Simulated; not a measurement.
**Single-point calculation, with input and output: AlH$_{2}$OF$_{2}$ (charge +1)**

- system: AlH$_{2}$OF$_{2}$, charge +1
- method: RKS B3LYP-D4/def2-TZVPP

The geometry comes from this level: PBE0-D4/def2-TZVP.

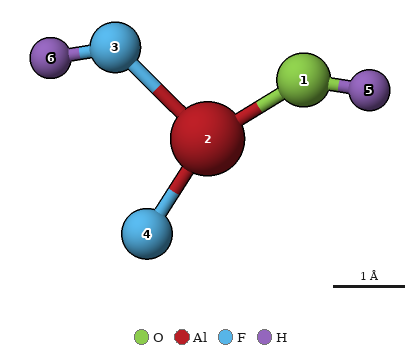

The structure (ball-and-stick view, seen at a tilt; atoms are numbered from 1 in the order of the input). Sticks mark near contacts. Bond lengths as drawn: Al–F 1.61 to 1.85 Å, Al–O 1.62 Å, F–H 0.94 Å and H–O 0.96 Å.

**The input**
```yaml
crystal:
  periodic: [false, false, false]
  atoms:
    - {symbol: O, position_ang: [1.553283, 0.004364, 0.187241]}
    - {symbol: Al, position_ang: [0.018122, -0.462666, -0.025710]}
    - {symbol: F, position_ang: [-0.954550, 1.113208, -0.047806]}
    - {symbol: F, position_ang: [-1.145865, -1.551696, -0.231500]}
    - {symbol: H, position_ang: [2.430923, -0.367211, 0.270535]}
    - {symbol: H, position_ang: [-1.889161, 1.195563, -0.155364]}
basis:
  gaussian: {orbitals: def2-TZVPP}
total_charge: 1
hamiltonian: {xc: {name: B3LYP}, dispersion: d4}
```

Run on 2 threads of Arm Neoverse V1, 23 GiB of memory available, shared host.

Launched with:
```bash
dft run in.yaml --threads 2 --pin off --events-out ev --progress --plain --max-ram 4352MiB
```

**Log**
```
Functional definition: B3LYP
  name "B3LYP"
  cite "Stephens, Devlin, Chabalowski & Frisch, J. Phys. Chem. 98, 11623 (1994) doi:10.1021/j100096a001"
  cite "Becke, Phys. Rev. A 38, 3098 (1988) doi:10.1103/PhysRevA.38.3098"
  cite "Lee, Yang & Parr, Phys. Rev. B 37, 785 (1988) doi:10.1103/PhysRevB.37.785"
  cite "Vosko, Wilk & Nusair, Can. J. Phys. 58, 1200 (1980) doi:10.1139/p80-159"
  parameter a0 = 0.2
  parameter ax = 0.72
  parameter ac = 0.81
  exchange = (1 - a0 - ax)*slater_x + ax*b88_x + a0*exact_x
  correlation = (1 - ac)*vwn_rpa_c + ac*lyp_c
874 factors; their error is unknown
mean field evaluation 1: about -14089.6168 eV, gradient 1.2e2 eV
mean field evaluation 2: about -14026.3793 eV, gradient 2.1e2 eV
mean field evaluation 4: about -14110.1639 eV, gradient 1.9e1 eV
mean field evaluation 8: about -14110.6167 eV, gradient 2.4e-2 eV
mean field -14110.64484535 eV, -518.5566335279 hartree, gradient 8.1e-5 eV, S^2 0.000000; 0 other end points of the search recorded, 0 dependent functions left out
reference -14110.64505293 eV, -518.5566411563 hartree; 20, 20 occupied and 143, 143 virtual orbitals, 874 factors
Total energy: -14110.75575800 eV, -518.5607094926 hartree
```

**Summary**

- outcome: converged
- total energy: −14110.7558 eV
- mean-field energy: −14110.6451 eV
- dispersion energy: −0.1107 eV
- SCF solution under orbital rotations: stable
- wall time: 1.7 s (CPU time 3.2 s)
- peak memory: 0.29 GiB
